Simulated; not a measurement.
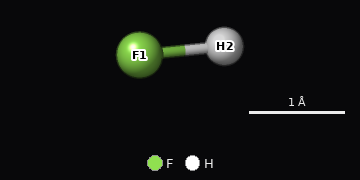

*The structure as given in the input (ball-and-stick view, seen at a tilt; atoms are numbered from 1 in the order of the input).*

Bond lengths as drawn: F–H 0.93 Å.

# Run report: HF, geometry relaxation

System: HF.
Method: RKS PBE0-D4/def2-TZVP.

Figures and captions count atoms from 1; the log counts them from 0 in places.

The input
```yaml
crystal:
  periodic: [false, false, false]
  atoms:
    - {symbol: F, position_ang: [2.443664, -0.717187, -1.217399]}
    - {symbol: H, position_ang: [2.197322, -0.269835, -0.439425]}
basis:
  gaussian: {orbitals: def2-TZVP}
hamiltonian: {xc: pbe0, dispersion: d4}
relax: {f_tol: 0.005, max_steps: 200}
```

Machine: 4 threads of AMD EPYC, 180 GiB of memory available, shared host.

Launch command:
```bash
dft run in.yaml --threads 4 --pin off --events-out ev --progress --plain --max-ram 9574MiB
```

What the program printed
```
Functional definition: PBE0
  name "PBE0"
  cite "Adamo & Barone, J. Chem. Phys. 110, 6158 (1999) doi:10.1063/1.478522"
  cite "Perdew, Burke & Ernzerhof, Phys. Rev. Lett. 77, 3865 (1996) doi:10.1103/PhysRevLett.77.3865"
  parent pbe
  parameter a = 0.25
  parameter kappa = 0.804
  parameter beta = 0.06672455060314922
  exchange = (1 - a)*pbe_x(kappa = kappa, mu = beta*pi^2/3) + a*exact_x
  correlation = pbe_c(beta = beta)
200 factors; their error is unknown
mean field evaluation 1: about -2730.4182 eV, gradient 3.1e1 eV
mean field evaluation 2: about -2729.1237 eV, gradient 4.6e1 eV
mean field evaluation 4: about -2731.7857 eV, gradient 1.3e-1 eV
mean field evaluation 8: about -2731.7984 eV, gradient 1.2e-2 eV
mean field -2731.79839311 eV, -100.3917392673 hartree, gradient 6.9e-6 eV, S^2 0.000000; 0 other end points of the search recorded, 0 dependent functions left out
the calculation of the forces begins
reference -2731.79840170 eV, -100.3917395831 hartree; 5, 5 occupied and 32, 32 virtual orbitals, 200 factors
relax step   1: F+E_penalty+E_count = -2731.79990987 eV  Δ(F+E_penalty+E_count) = +0.000e0 eV  max|allowed force component| = 5.161e-1 eV/Å  Δτ_max = 0.0000 Å  (21 SCF iters, accepted)
these checks for a lower state are left out or cut short: starts, cluster_reference, orbital_swaps, neighbouring_geometries, increment
200 factors; their error is unknown
mean field evaluation 16: about -2731.7889 eV, gradient 7.9e-4 eV
mean field -2731.80155602 eV, -100.3918555022 hartree, gradient 2.5e-5 eV, S^2 0.000000; 0 other end points of the search recorded, 0 dependent functions left out
the calculation of the forces begins
reference -2731.80156449 eV, -100.3918558135 hartree; 5, 5 occupied and 32, 32 virtual orbitals, 200 factors
relax step   2: F+E_penalty+E_count = -2731.80307003 eV  Δ(F+E_penalty+E_count) = -3.160e-3 eV  max|allowed force component| = 1.097e-1 eV/Å  Δτ_max = 0.0042 Å  (25 SCF iters, accepted)
these checks for a lower state are left out or cut short: starts, cluster_reference, orbital_swaps, neighbouring_geometries, increment
200 factors; their error is unknown
mean field -2731.80169988 eV, -100.3918607888 hartree, gradient 2.5e-5 eV, S^2 0.000000; 0 other end points of the search recorded, 0 dependent functions left out
the calculation of the forces begins
reference -2731.80170831 eV, -100.3918610988 hartree; 5, 5 occupied and 32, 32 virtual orbitals, 200 factors
relax step   3: F+E_penalty+E_count = -2731.80321315 eV  Δ(F+E_penalty+E_count) = -1.431e-4 eV  max|allowed force component| = 3.050e-3 eV/Å  Δτ_max = 0.0011 Å  (25 SCF iters, accepted)
200 factors; their error is unknown
mean field evaluation 32: about -2731.7890 eV, gradient 2.0e-5 eV
```

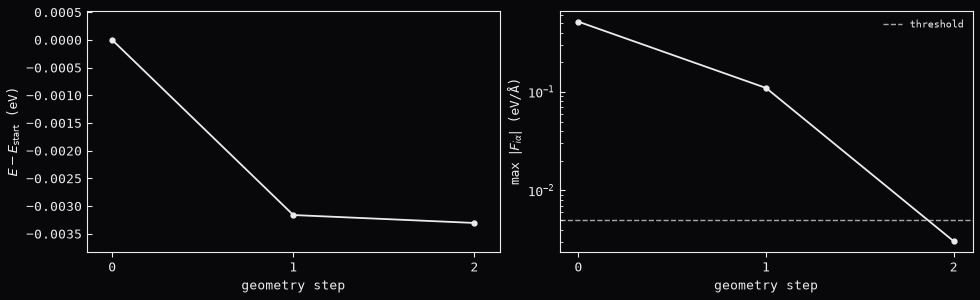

*Progress of the relaxation, step by step (the first geometry is step 0 here and step 1 in the log).*

The largest moves after the best rigid fit, 0.005 Å, are those of F1 and H2. By element the largest moves are F 0.005 Å, H 0.005 Å. Among the contacts that change: F1–H2 0.931 → 0.920 Å. Over 2 geometry steps the energy falls by 0.003 eV. The largest force component goes from 0.52 to 0.0031 eV/Å. (Atoms are counted from 1 in the order of the input.)

```
mean field -2731.80169988 eV, -100.3918607888 hartree, gradient 2.5e-5 eV, S^2 0.000000; 1 other end points of the search recorded, 0 dependent functions left out
the calculation of the forces begins
reference -2731.80170831 eV, -100.3918610988 hartree; 5, 5 occupied and 32, 32 virtual orbitals, 200 factors
Total energy: -2731.80322159 eV, -100.3919167106 hartree
Atom 0 at     2.442258    -0.714633    -1.212958 Å, force     0.000966    -0.001754    -0.003050 eV/Å
Atom 1 at     2.198728    -0.272389    -0.443866 Å, force    -0.000966     0.001754     0.003050 eV/Å
Dipole moment:    -0.106096     0.192668     0.335062 e Å
```

Trajectory as extended XYZ (Å, eV, eV/Å), 3 frames, from step=1 to step=3
```
2
Properties=species:S:1:pos:R:3:forces:R:3 step=1 energy=-2731.79991
F     2.4437   -0.7172   -1.2174   -0.1634   0.2968   0.5161
H     2.1973   -0.2698   -0.4394    0.1634  -0.2968  -0.5161
2
Properties=species:S:1:pos:R:3:forces:R:3 step=2 energy=-2731.80307
F     2.4426   -0.7152   -1.2139   -0.0347   0.0631   0.1097
H     2.1984   -0.2719   -0.4429    0.0347  -0.0631  -0.1097
2
Properties=species:S:1:pos:R:3:forces:R:3 step=3 energy=-2731.80321
F     2.4423   -0.7146   -1.2130    0.0010  -0.0018  -0.0031
H     2.1987   -0.2724   -0.4439   -0.0010   0.0018   0.0031
```

Key numbers

- outcome: converged
- total energy: −2731.8032 eV
- mean-field energy: −2731.8017 eV
- dispersion energy: −0.0015 eV
- SCF solution under orbital rotations: stable
- largest force (length of the vector) at the end: 0.004 eV/Å
- dipole moment: 1.93 D
- wall time: 1.1 s (CPU time 2.2 s)
- peak memory: 0.53 GiB
